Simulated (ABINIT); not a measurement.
**Optical-spectrum calculation of Rh (part 1 of 2)**

The run: optical-spectrum calculation of Rh (Fm-3m, 1 atom in the cell). Method and program: Kohn-Sham DFT of a periodic cell, LDA, PseudoDojo NC SR LDA v0.4.1 standard, no spin polarisation (ABINIT 10.8.3).

The structure derives from an entry of the Crystallography Open Database.

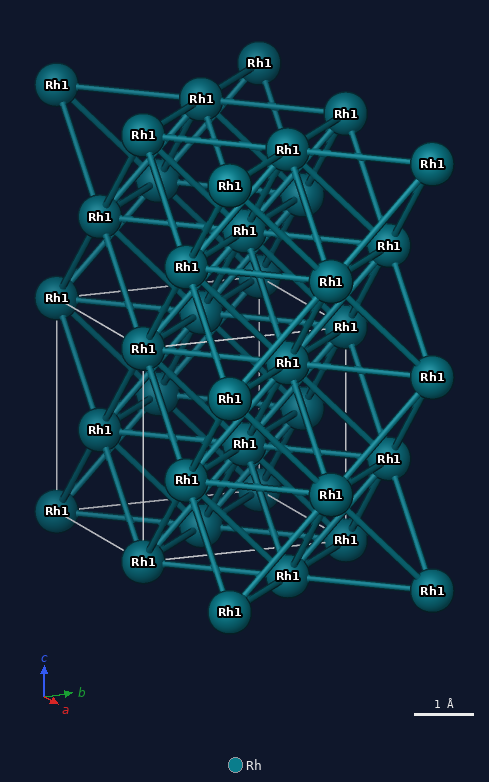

*The input geometry (ball-and-stick view of the cell 4 times as large as that of the calculation, set on its symmetry axes, repeated 2 × 1 × 2, seen slightly off an axis; atoms are numbered from 1 in the order of the input). An atom can appear more than once, as a periodic image.*

The input:
```
ndtset 3

pp_dirpath "./"
pseudos "Rh.upf"

acell 3*1.0
rprim
     0.0000000000     3.5864167256     3.5864167256
     3.5864167256     0.0000000000     3.5864167256
     3.5864167256     3.5864167256     0.0000000000
ntypat 1
znucl 45
natom 1
typat 1
xred
            0.0            0.0            0.0

ecut 40.0

ngkpt 12 12 12
nshiftk 4
shiftk
     0.5000000000     0.5000000000     0.5000000000
     0.5000000000     0.0000000000     0.0000000000
     0.0000000000     0.5000000000     0.0000000000
     0.0000000000     0.0000000000     0.5000000000
istwfk *1

ixc 7

occopt 3
tsmear 0.136 eV

nstep 80

iomode 3
prteig 0
prtebands 0

nband1 13
tolvrs1 1.0e-12
prtden1 1
prtwf1 0
kptopt1 1

iscf2 -3
getden2 1
nband2 18
nbdbuf2 4
tolwfr2 1.0e-12
nstep2 120
prtden2 0
kptopt2 1

optdriver3 8
wfk_task3 "wfk_optics_fullbz"
getwfk3 2
nband3 14
kptopt3 1
prtevk3 1
inclvkb3 2
```

File optic.abi:
```
&FILES
 ddkfile_1 = 'runo_DS3_1_EVK.nc',
 ddkfile_2 = 'runo_DS3_2_EVK.nc',
 ddkfile_3 = 'runo_DS3_3_EVK.nc',
 wfkfile = 'runo_DS3_WFK.nc'
/
&PARAMETERS
 broadening = 0.007350,
 domega = 0.002,
 maxomega = 0.8,
 scissor = 0.000000,
 tolerance = 0.002
/
&COMPUTATIONS
 num_lin_comp = 1,
 lin_comp = 11,
 num_nonlin_comp = 0
/
```

Launch command:
```bash
abinit run.abi > log 2>&1
optic optic.abi > optic.log 2>&1
```

Output:
```
.Version 10.8.3 of ABINIT
 DATASET    1 : space group Fm -3 m (#225); Bravais cF (face-center cubic)
================================================================================
 Values of the parameters that define the memory need for DATASET  1.
     intxc =       0    ionmov =       0      iscf =       7    lmnmax =       6
     lnmax =       6     mgfft =      30  mpssoang =       3    mqgrid =    3001
     natom =       1  nloc_mem =       1    nspden =       1   nspinor =       1
    nsppol =       1      nsym =      48    n1xccc =    2501    ntypat =       1
    occopt =       3   xclevel =       1
       mpw =        1130          nfft =       27000          nkpt =         182
================================================================================
================================================================================

 DATASET    2 : space group Fm -3 m (#225); Bravais cF (face-center cubic)
================================================================================
 Values of the parameters that define the memory need for DATASET  2.
     intxc =       0    ionmov =       0      iscf =      -3    lmnmax =       6
     lnmax =       6     mgfft =      30  mpssoang =       3    mqgrid =    3001
     natom =       1  nloc_mem =       1    nspden =       1   nspinor =       1
    nsppol =       1      nsym =      48    n1xccc =    2501    ntypat =       1
    occopt =       3   xclevel =       1
       mpw =        1130          nfft =       27000          nkpt =         182
================================================================================
================================================================================

 DATASET    3 : space group Fm -3 m (#225); Bravais cF (face-center cubic)
================================================================================
 Values of the parameters that define the memory need for DATASET  3.
     intxc =       0    ionmov =       0      iscf =       7    lmnmax =       6
     lnmax =       6     mgfft =      30  mpssoang =       3    mqgrid =    3001
     natom =       1  nloc_mem =       1    nspden =       1   nspinor =       1
    nsppol =       1      nsym =      48    n1xccc =    2501    ntypat =       1
    occopt =       3   xclevel =       1
       mpw =        1130          nfft =       27000          nkpt =         182
================================================================================
================================================================================

--------------------------------------------------------------------------------
------------- Echo of variables that govern the present computation ------------
--------------------------------------------------------------------------------
 -outvars: echo values of preprocessed input variables --------
            acell      1.0000000000E+00  1.0000000000E+00  1.0000000000E+00 Bohr
              amu      1.02905500E+02
             ecut      4.00000000E+01 Hartree
           getden1          0
           getden2          1
           getden3          0
           getwfk1          0
           getwfk2          0
           getwfk3          2
             iscf1          7
             iscf2         -3
             iscf3          7
              ixc           7
           jdtset        1    2    3
                       outvar_i_n : Printing only first  50 k-points.
         kptrlatt       12  -12   12    -12   12   12    -12  -12   12
          kptrlen      8.60740014E+01
            natom           1
            nband1         13
            nband2         18
            nband3         14
           nbdbuf1          0
           nbdbuf2          4
           nbdbuf3          0
           ndtset           3
            ngfft          30      30      30
             nkpt         182
            nstep1         80
            nstep2        120
            nstep3         80
             nsym          48
           ntypat           1
                       prtocc : prtvol=0, do not print more k-points.
                       prtocc : prtvol=0, do not print more k-points.
                       prtocc : prtvol=0, do not print more k-points.
           occopt           3
        optdriver1          0
        optdriver2          0
        optdriver3          8
           prtden1          1
           prtden2          0
           prtden3          1
        prtebands           0
           prteig           0
           prtevk1          0
           prtevk2          0
           prtevk3          1
            prtwf1          0
            prtwf2          1
            prtwf3          1
            rprim      0.0000000000E+00  3.5864167256E+00  3.5864167256E+00
                       3.5864167256E+00  0.0000000000E+00  3.5864167256E+00
                       3.5864167256E+00  3.5864167256E+00  0.0000000000E+00
           shiftk      5.00000000E-01  5.00000000E-01  5.00000000E-01
          spgroup         225
           tolvrs1     1.00000000E-12
           tolvrs2     0.00000000E+00
           tolvrs3     0.00000000E+00
           tolwfr1     0.00000000E+00
           tolwfr2     1.00000000E-12
           tolwfr3     0.00000000E+00
           tsmear      4.99790782E-03 Hartree
            typat      1
         wfk_task1          0
         wfk_task2          0
         wfk_task3          7
                       outvars : Printing only first  50 k-points.
            znucl       45.00000

================================================================================

 chkinp: Checking input parameters for consistency, jdtset=   1.

 chkinp: Checking input parameters for consistency, jdtset=   2.

 chkinp: Checking input parameters for consistency, jdtset=   3.

================================================================================
== DATASET  1 ==================================================================

--- !DatasetInfo
iteration_state: {dtset: 1, }
dimensions: {natom: 1, nkpt: 182, mband: 13, nsppol: 1, nspinor: 1, nspden: 1, mpw: 1130, }
cutoff_energies: {ecut:  40.0, pawecutdg:  -1.0, }
electrons: {nelect:   1.70000000E+01, charge:   0.00000000E+00, occopt:   3.00000000E+00, tsmear:   4.99790782E-03, }
meta: {optdriver: 0, ionmov: 0, optcell: 0, iscf: 7, paral_kgb: 0, }
...

 Exchange-correlation functional for the present dataset will be:
  LDA: Perdew-Wang 92 LSD fit to Ceperley-Alder data - ixc=7
  J.P.Perdew and Y.Wang, PRB 45, 13244 (1992)

 Real(R)+Recip(G) space primitive vectors, cartesian coordinates (Bohr,Bohr^-1):
 R(1)=  0.0000000  3.5864167  3.5864167  G(1)= -0.1394149  0.1394149  0.1394149
 R(2)=  3.5864167  0.0000000  3.5864167  G(2)=  0.1394149 -0.1394149  0.1394149
 R(3)=  3.5864167  3.5864167  0.0000000  G(3)=  0.1394149  0.1394149 -0.1394149
 Unit cell volume ucvol=  9.2259745E+01 bohr^3
 Angles (23,13,12)=  6.00000000E+01  6.00000000E+01  6.00000000E+01 degrees

 getcut: wavevector=  0.0000  0.0000  0.0000  ngfft=  30  30  30
         ecut(hartree)=     40.000   => boxcut(ratio)=   2.07985

--- Pseudopotential description ------------------------------------------------
- pspini: atom type   1  psp file is ./Rh.upf
  45.00000  17.00000  180309                  znucl, zion, pspdat
12 -1012 2 -1 1530                            pspcod,pspxc,lmax,lloc,mmax
     nproj     2     2     2

   3.67083684E+02                                ecore*ucvol(ha*bohr**3)
--------------------------------------------------------------------------------

================================================================================

--- !BeginCycle
iteration_state: {dtset: 1, }
solver: {iscf: 7, nstep: 80, nline: 4, wfoptalg: 0, }
tolerances: {tolvrs: 1.00E-12, }
...

     iter   Etot(hartree)      deltaE(h)  residm     vres2
 ETOT  1  -117.25438826453    -1.173E+02 3.384E-01 1.232E+02
 ETOT  2  -117.29166050838    -3.727E-02 4.907E-02 1.179E+02
 ETOT  3  -117.32328634424    -3.163E-02 4.608E-03 1.797E-02
 ETOT  4  -117.32329442317    -8.079E-06 2.404E-03 4.804E-04
 ETOT  5  -117.32329453982    -1.167E-07 1.418E-03 1.880E-06
 ETOT  6  -117.32329454033    -5.075E-10 4.318E-03 1.089E-08
 ETOT  7  -117.32329454033    -3.368E-12 2.767E-03 1.030E-10
 ETOT  8  -117.32329454033     1.734E-12 2.783E-03 1.356E-14

 At SCF step    8       vres2   =  1.36E-14 < tolvrs=  1.00E-12 =>converged.

 Cartesian components of stress tensor (hartree/bohr^3)
  sigma(1 1)=  3.30675057E-04  sigma(3 2)=  0.00000000E+00
  sigma(2 2)=  3.30675057E-04  sigma(3 1)=  0.00000000E+00
  sigma(3 3)=  3.30675057E-04  sigma(2 1)=  0.00000000E+00
```
